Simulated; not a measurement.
# CH₂ClSi+ (SMILES [SiH2]=[C+]Cl): one structure at several levels

A test off equilibrium: a structure displaced at random from a GFN2-xTB minimum is computed at several levels, and each is set against CCSD(T).

Method: single points in def2-TZVPP; program: unnamed code, Gaussian basis.

Cores are frozen in the correlated methods.

**1. The system as given**

SMILES `[SiH2]=[C+]Cl`, 5 atoms, charge 1, spin multiplicity 1.

Atoms are counted from 1 here; the program's logs count them from 0.

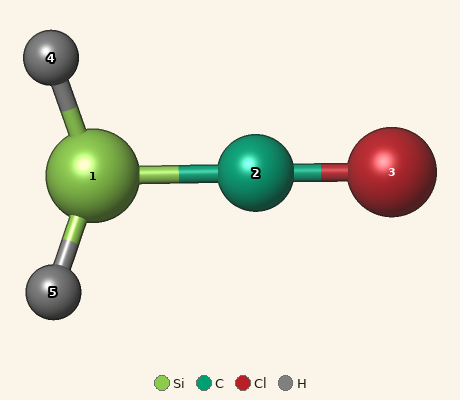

Start geometry, drawn with silicon green, carbon teal, chlorine red, hydrogen grey; atoms are numbered from 1 in the order of the file.

As a file:

```
atom     x (Å)     y (Å)     z (Å)
 Si1  -0.48530   0.60290  -0.21030
  C2   0.43240  -0.72150   0.46800
 Cl3   1.18110  -1.82330   1.07290
  H4  -1.12760   0.15260  -1.34730
  H5   0.08820   1.77890   0.13810
```

**2. CCSD(T)/def2-TZVPP**

run/in.yaml reads:

```yaml
crystal:
  periodic: [false, false, false]
  atoms:
    - {symbol: Si, position_ang: [-0.485300, 0.602900, -0.210300]}
    - {symbol: C, position_ang: [0.432400, -0.721500, 0.468000]}
    - {symbol: Cl, position_ang: [1.181100, -1.823300, 1.072900]}
    - {symbol: H, position_ang: [-1.127600, 0.152600, -1.347300]}
    - {symbol: H, position_ang: [0.088200, 1.778900, 0.138100]}
basis:
  gaussian: {orbitals: def2-TZVPP}
total_charge: 1
correlation: {method: ccsd_t}
output: {forces: true}
```

The command line of these runs was not kept.

What it wrote (excerpt; [...] marks lines left out):

```text
Functional definition: HF
  name "HF"
  cite "Fock, Z. Phys. 61, 126 (1930) doi:10.1007/BF01340294"
  parent pbe
[...]
842 factors; integrals over basis functions are off by at most 1.0e-3 eV
[...]
mean field -21417.05911125 eV, -787.0624053345 hartree, gradient 1.8e-6 eV, S^2 0.000000; 1 other end points of the search recorded, 0 dependent functions left out; unrestricted orbitals would lower it
[...]
determinant -21417.05911125 eV, -787.0624053345 hartree, with singles and doubles -21429.98546249 eV, -787.5374399807 hartree
determinant -21414.61175371 eV, -786.9724666036 hartree, with singles and doubles -21427.20392485 eV, -787.4352203579 hartree
11 core orbitals not correlated: weight in the atoms' cores, before any rotation towards them, 1.000 or more for the frozen orbitals, at most 0.000 for the correlated occupied ones
reference -21417.05911125 eV, -787.0624053345 hartree; 8, 8 occupied and 124, 124 virtual orbitals, 842 factors
second order -11.73536804 eV of doubles, -0.00000000 eV of singles
cycle   1  -12.75474909 eV  change   -7.5e-1 eV  update   2.6e-2
[...]
cycle  12  -12.79186008 eV  change    4.6e-7 eV  update   8.8e-7
perturbative correction -0.67253635 eV, -0.0247152550 hartree
[...]
Total energy: -21430.52350768 eV, -787.5572127768 hartree
Atom 0 at    -0.485300     0.602900    -0.210300 Å, force     0.212986    -2.271202     0.959915 eV/Å
Atom 1 at     0.432400    -0.721500     0.468000 Å, force    -3.019540     4.797029    -2.689442 eV/Å
Atom 2 at     1.181100    -1.823300     1.072900 Å, force     2.964657    -4.625913     2.637647 eV/Å
Atom 3 at    -1.127600     0.152600    -1.347300 Å, force    -1.105071    -0.427261    -1.592380 eV/Å
Atom 4 at     0.088200     1.778900     0.138100 Å, force     0.946968     2.527347     0.684260 eV/Å
Dipole moment:    -0.171004     0.227819    -0.102551 e Å
```

Wall time 23 s (4 threads, shared host); peak memory 1.4 GiB.

**3. PBE0-D4/def2-TZVPP**

Changes to run/in.yaml since step 2:

```diff
@@ -11,3 +11,3 @@
 total_charge: 1
-correlation: {method: ccsd_t}
-output: {forces: true}
+hamiltonian: {xc: pbe0, dispersion: d4}
+output: {forces: true, orbitals: {seedname: orbitals}}
```

The log in run was not kept; the run's report gives a total energy of -21449.612639 eV.

It took 1.1 s on 4 threads, shared host; peak memory 0.26 GiB.

**4. wB97M-V/def2-TZVPP**

Changes to run/in.yaml since step 3:

```diff
@@ -11,3 +11,3 @@
 total_charge: 1
-hamiltonian: {xc: pbe0, dispersion: d4}
-output: {forces: true, orbitals: {seedname: orbitals}}
+hamiltonian: {xc: {name: wB97M-V}}
+output: {forces: true}
```

The log in run was not kept; the run's report gives a total energy of -21456.718824 eV.

Run time: 3.3 s. Hardware: 4 threads, shared host; peak memory 0.33 GiB.

**5. r2SCAN-D4/def2-TZVPP**

Changes to run/in.yaml since step 4:

```diff
@@ -11,3 +11,3 @@
 total_charge: 1
-hamiltonian: {xc: {name: wB97M-V}}
+hamiltonian: {xc: r2scan, dispersion: d4}
 output: {forces: true}
```

The log in run was not kept; the run's report gives a total energy of -21456.184434 eV.

Wall time 1.6 s (4 threads, shared host); peak memory 0.17 GiB.

**6. PBE-D4/def2-TZVPP**

Changes to run/in.yaml since step 5:

```diff
@@ -11,3 +11,3 @@
 total_charge: 1
-hamiltonian: {xc: r2scan, dispersion: d4}
+hamiltonian: {xc: pbe, dispersion: d4}
 output: {forces: true}
```

The log in run was not kept; the run's report gives a total energy of -21448.027314 eV.

Wall time 0.91 s (4 threads, shared host); peak memory 0.15 GiB.

**7. wB97X-V/def2-TZVPP**

Changes to run/in.yaml since step 6:

```diff
@@ -11,3 +11,3 @@
 total_charge: 1
-hamiltonian: {xc: pbe, dispersion: d4}
+hamiltonian: {xc: {name: wB97X-V}}
 output: {forces: true}
```

What it wrote (excerpt; [...] marks lines left out):

```text
Functional definition: wB97X-V
  name "wB97X-V"
  cite "Mardirossian & Head-Gordon, Phys. Chem. Chem. Phys. 16, 9904 (2014) doi:10.1039/C3CP54374A"
  cite "Becke, J. Chem. Phys. 107, 8554 (1997) doi:10.1063/1.475007"
  cite "Vydrov & Van Voorhis, J. Chem. Phys. 133, 244103 (2010) doi:10.1063/1.3521275"
[...]
      + integral(e_c_pw_opposite_spin*poly(b97_u_opposite, cos0, cos1)) + vv10(b, c)
899 factors; their error is unknown
174 factors; integrals over basis functions are off by at most 2.5e-5 eV
[...]
mean field -21454.72130722 eV, -788.4464655080 hartree, gradient 1.0e-5 eV, S^2 0.000000; 0 other end points of the search recorded, 0 dependent functions left out
[...]
reference -21454.72130553 eV, -788.4464654457 hartree; 19, 19 occupied and 124, 124 virtual orbitals, 899 factors
Total energy: -21454.72130553 eV, -788.4464654457 hartree
Atom 0 at    -0.485300     0.602900    -0.210300 Å, force     0.798751    -2.857060     1.099922 eV/Å
Atom 1 at     0.432400    -0.721500     0.468000 Å, force    -3.309059     5.139818    -2.812837 eV/Å
Atom 2 at     1.181100    -1.823300     1.072900 Å, force     2.849458    -4.455712     2.542684 eV/Å
Atom 3 at    -1.127600     0.152600    -1.347300 Å, force    -1.221060    -0.426166    -1.585439 eV/Å
Atom 4 at     0.088200     1.778900     0.138100 Å, force     0.881910     2.599119     0.755670 eV/Å
Dipole moment:    -0.251014     0.326134    -0.143847 e Å
```

Wall time 3.2 s (4 threads, shared host); peak memory 0.31 GiB.

**8. B97M-V/def2-TZVPP**

Changes to run/in.yaml since step 7:

```diff
@@ -11,3 +11,3 @@
 total_charge: 1
-hamiltonian: {xc: {name: wB97X-V}}
+hamiltonian: {xc: {name: B97M-V}}
 output: {forces: true}
```

The log in run was not kept; the run's report gives a total energy of -21453.214501 eV.

It took 2.7 s on 4 threads, shared host; peak memory 0.2 GiB.

**9. The levels compared**

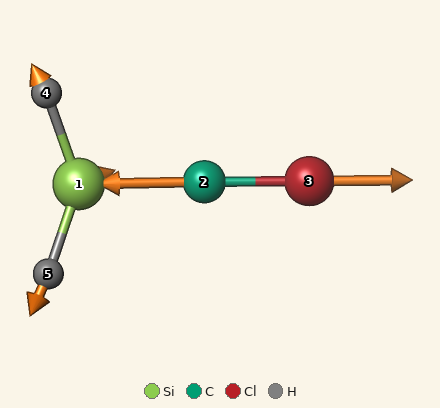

Forces at CCSD(T); the longest arrow is 6.27 eV/Å.

```
   method  RMS force component (eV/Å)  RMS error against CCSD(T) (eV/Å)  angle to CCSD(T) forces (°)
  CCSD(T)                       2.508                         reference                    reference
  PBE0-D4                       2.466                             0.225                          5.1
  wB97M-V                       2.542                             0.219                          4.9
r2SCAN-D4                       2.467                             0.179                          4.0
   PBE-D4                       2.544                             0.147                          3.2
  wB97X-V                       2.608                             0.258                          5.3
   B97M-V                       2.412                             0.193                          3.9
```

Energy less the free neutral atoms in their ground states at the same level (atoms from separate runs):

Differences are taken before rounding.

```
      method                    rung  energy less atoms (kJ/mol)  from CCSD(T) (kJ/mol)
      PBE-D4                     GGA                      -588.0                 -104.3
   r2SCAN-D4                meta-GGA                      -549.4                  -65.8
      B97M-V                meta-GGA                      -563.4                  -79.8
     PBE0-D4                  hybrid                      -536.6                  -52.9
     wB97X-V  range-separated hybrid                      -530.6                  -46.9
     wB97M-V  range-separated hybrid                      -545.0                  -61.4
Hartree-Fock            wavefunction                      -111.9                 +371.8
         MP2            wavefunction                      -507.5                  -23.8
        CCSD            wavefunction                      -445.8                  +37.9
     CCSD(T)            wavefunction                      -483.7                      0
```

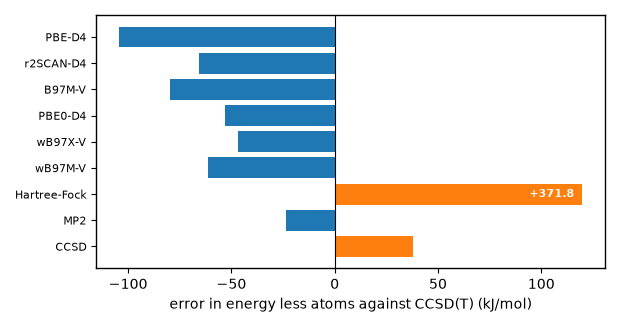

Deviations from CCSD(T), method by method. Bars with a number in them are cut short.

What each level took, beside its miss in the forces (shared host):

```
   method    time  RMS force error (eV/Å)
  CCSD(T)    23 s                       0
  PBE0-D4   1.1 s                   0.225
  wB97M-V   3.3 s                   0.219
r2SCAN-D4   1.6 s                   0.179
   PBE-D4  0.91 s                   0.147
  wB97X-V   3.2 s                   0.258
   B97M-V   2.7 s                   0.193
```

**10. What came out**

```
                                  quantity                                                                                          value
energy less free atoms, CCSD(T)/def2-TZVPP                                                                                  -483.7 kJ/mol
                       RMS force component                                                           2.412 to 2.608 eV/Å over the methods
                           RMS force error  PBE0-D4 0.225, wB97M-V 0.219, r2SCAN-D4 0.179, PBE-D4 0.147, wB97X-V 0.258, B97M-V 0.193 eV/Å
                    HOMO and LUMO, PBE0-D4                                                                            -12.47 and -9.65 eV
                             T1 diagnostic                                                                                          0.025
```

**Reading.** Against CCSD(T) the functionals' energies less atoms differ by -104.3 to -46.9 kJ/mol, PBE-D4 by -104.3 kJ/mol. A larger basis would deepen the CCSD(T) value, while the functionals are nearly converged already, so the order here is not reliable. On forces the order runs from PBE-D4 to wB97X-V. Frozen-core CCSD(T) forces in triple zeta carry basis errors of their own, and this is one geometry, so small gaps rank nothing. The restricted Hartree–Fock reference is unstable towards an unrestricted one at one or more of these structures.
